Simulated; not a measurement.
## Run report: CH₆InNSe, single-point calculation

System: CH₆InNSe, SMILES [NH2][InH][CH2][SeH].
Method: RKS wPBEh/def2-TZVPD.

The geometry comes from this level: PBE0-D4/def2-TZVP. Figures and captions count atoms from 1; the log counts them from 0 in places.

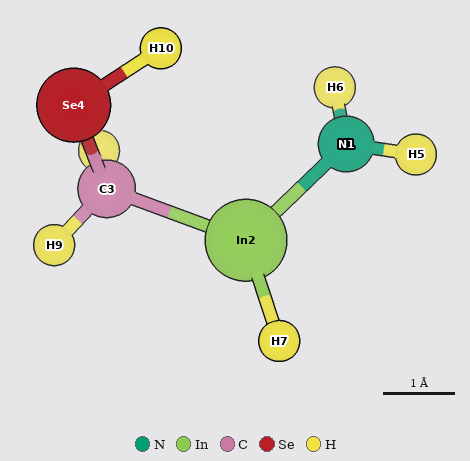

**Figure 1.** The structure (ball-and-stick view, seen on its broad side; atoms are numbered from 1 in the order of the input). Sticks mark near contacts.

### Input file
```yaml
crystal:
  periodic: [false, false, false]
  atoms:
    - {symbol: N, position_ang: [-1.870588, -0.416067, 0.409192]}
    - {symbol: In, position_ang: [-0.497382, 0.975527, -0.072354]}
    - {symbol: C, position_ang: [1.303524, 0.083679, -0.836209]}
    - {symbol: Se, position_ang: [2.278430, -0.536404, 0.752645]}
    - {symbol: H, position_ang: [-2.778356, -0.201037, 0.786464]}
    - {symbol: H, position_ang: [-1.827386, -1.372120, 0.097393]}
    - {symbol: H, position_ang: [-0.816040, 2.604254, 0.330403]}
    - {symbol: H, position_ang: [1.173614, -0.742784, -1.531630]}
    - {symbol: H, position_ang: [1.961464, 0.826409, -1.286477]}
    - {symbol: H, position_ang: [1.155819, -1.272658, 1.353472]}
basis:
  gaussian: {orbitals: def2-TZVPD}
hamiltonian: {xc: {name: wPBEh}}
scf: {lower_state_search: full}
output: {forces: true}
```

Run on 4 threads of Intel Xeon, 15 GiB of memory available, shared host.

Run as:
```bash
dft run in.yaml --threads 4 --pin off --events-out ev --progress --plain --max-ram 10444MiB
```

### The program's output
```
Functional definition: wPBEh
  name "wPBEh"
  cite "Heyd, Scuseria & Ernzerhof, J. Chem. Phys. 118, 8207 (2003) doi:10.1063/1.1564060"
  cite "Krukau, Vydrov, Izmaylov & Scuseria, J. Chem. Phys. 125, 224106 (2006) doi:10.1063/1.2404663"
  cite "Heyd & Scuseria, J. Chem. Phys. 120, 7274 (2004) doi:10.1063/1.1668634"
  cite "Ernzerhof & Perdew, J. Chem. Phys. 109, 3313 (1998) doi:10.1063/1.476928"
  cite "Perdew, Burke & Ernzerhof, Phys. Rev. Lett. 77, 3865 (1996) doi:10.1103/PhysRevLett.77.3865"
  parent pbe
  parameter a = 0.25
  parameter omega = 0.11/bohr
  exchange = wpbe_x - a*pbe_x_sr(omega) + a*exact_x_sr(omega)
  correlation = pbe_c
1625 factors; their error is unknown
181 factors; integrals over basis functions are off by at most 3.5e-6 eV
mean field evaluation 1: about -73123.1577 eV, gradient 8.4e1 eV
mean field evaluation 2: about -73070.4926 eV, gradient 1.5e2 eV
mean field evaluation 4: about -73137.0352 eV, gradient 1.8e1 eV
mean field evaluation 8: about -73137.7799 eV, gradient 7.6e-2 eV
mean field evaluation 16: about -73138.1028 eV, gradient 1.9e-4 eV
mean field -73138.10282936 eV, -2687.7757041923 hartree, gradient 1.7e-5 eV, S^2 0.000000; 0 other end points of the search recorded, 0 dependent functions left out
the calculation of the forces begins
reference -73138.10290075 eV, -2687.7757068159 hartree; 37, 37 occupied and 204, 204 virtual orbitals, 1625 factors
Total energy: -73138.10290075 eV, -2687.7757068159 hartree
Atom 0 at    -1.870588    -0.416067     0.409192 Å, force    -0.037802    -0.018169     0.010861 eV/Å
Atom 1 at    -0.497382     0.975527    -0.072354 Å, force     0.016443     0.044384    -0.023980 eV/Å
Atom 2 at     1.303524     0.083679    -0.836209 Å, force     0.027274    -0.004251    -0.055313 eV/Å
Atom 3 at     2.278430    -0.536404     0.752645 Å, force     0.052566    -0.009689     0.030643 eV/Å
Atom 4 at    -2.778356    -0.201037     0.786464 Å, force    -0.013263    -0.013389     0.001287 eV/Å
Atom 5 at    -1.827386    -1.372120     0.097393 Å, force    -0.016289    -0.010508     0.004073 eV/Å
Atom 6 at    -0.816040     2.604254     0.330403 Å, force    -0.009495     0.020938     0.010726 eV/Å
Atom 7 at     1.173614    -0.742784    -1.531630 Å, force    -0.004151     0.011119     0.004443 eV/Å
Atom 8 at     1.961464     0.826409    -1.286477 Å, force    -0.009327    -0.004888     0.000646 eV/Å
Atom 9 at     1.155819    -1.272658     1.353472 Å, force    -0.005956    -0.015548     0.016615 eV/Å
Dipole moment:    -0.196170    -0.001345    -0.263890 e Å
```

### Key numbers

| quantity | value |
| --- | --- |
| outcome | converged |
| total energy | −73138.1029 eV |
| SCF solution under orbital rotations | stable |
| largest force (length of the vector) | 0.062 eV/Å |
| dipole moment | 1.58 D |
| wall time | 7 s (CPU time 25 s) |
| peak memory | 1.1 GiB |
